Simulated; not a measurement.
# Al₂O₃: the dielectric function

Corundum (Al₂O₃), trigonal, space group R3̄c (No. 167), a = 4.760 Å and c = 12.996 Å. The response was computed with PBE, from independent transitions between the bands, on a mesh of 8 × 8 × 8 k-points with the bands interpolated in between, with Gaussian lines of 0.17 eV full width.

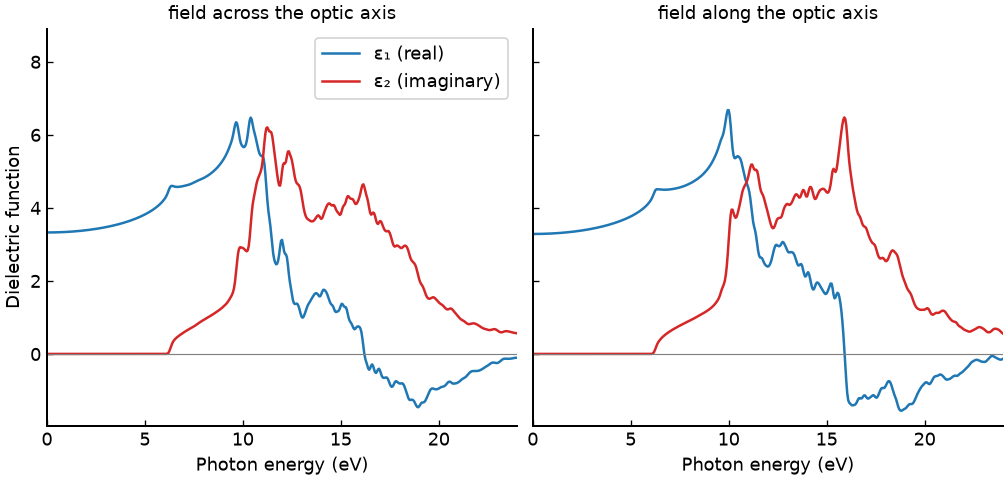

The curve of ε₁ starts from ε∞ = 3.33 with the field across the optic axis, which gives a refractive index of 1.82 for light well below the gap. ε₂ is largest at 11.2 eV, where it reaches 6.20, with further clear peaks at 12.3 and 16.1 eV. ε₁ turns negative at 16.2 eV. With the field along the optic axis, ε₁ starts from 3.28 (an index of 1.81). ε₂ is largest at 15.9 eV, where it reaches 6.47, with a further clear peak at 11.2 eV. ε₁ turns negative at 15.9 eV. The smallest vertical gap is 6.22 eV.

The attraction between electron and hole is left out; with a gap this wide it binds excitons that shape the first part of a measured spectrum. Local fields are left out too. The gap of PBE is as a rule too small: direct transitions that show just above it here may need more energy in the real crystal.

The run (SCF, optical response and bands, PBE, Al2O3, 10 atoms, k-mesh 6×6×6, cutoff 420 eV, dense mesh 8×8×8) took 36 s on 4 threads of Arm Neoverse V2, shared host.
